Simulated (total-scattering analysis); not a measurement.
# Structure factor of liquid Pt

Liquid Pt at 2200 K, in a periodic box of 600 atoms; classical molecular dynamics, EAM universal-3 functions (Foiles, Baskes and Daw, Phys. Rev. B 33, 7983 (1986)). The density is 19.84 g/cm³, the mean pressure 3.0 GPa. All curves are averages over 8.0 ps. How it was made: 600 atoms placed at random at 19.1 g/cm³, melted at 2760 K for 8 ps, cooled at 100 K/ps.

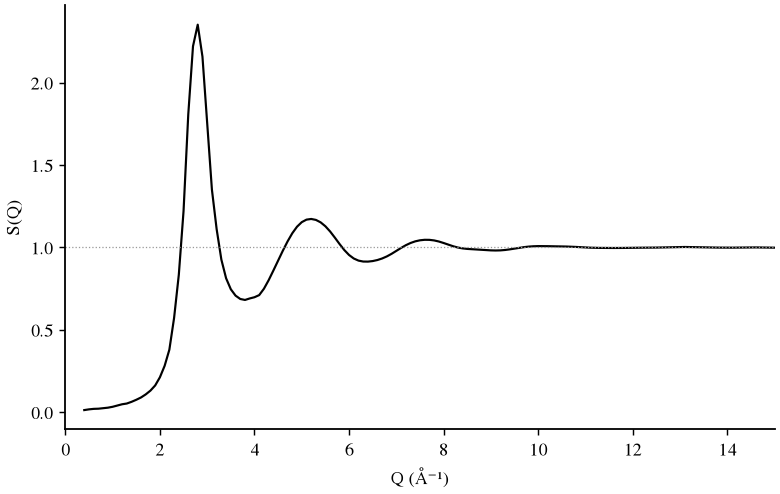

S(Q) has its highest peak at Q = 2.79 Å⁻¹, where it reaches about 2.4. With a single element every pair has the same weight, so X-rays and neutrons give the same S(Q). The nearest neighbours lie 2.63 Å apart, so the product of peak position and distance is 7.3. For close-packed liquid metals it lies between 7.3 and 7.8. Another peak follows at 5.2 Å⁻¹.

Unless a measurement is named, the values are calculated.

Run time: 9.3 s on 1 thread of Arm Neoverse V1, shared host (LAMMPS, dynamics of 14355 steps in all, Pt, 600 atoms).
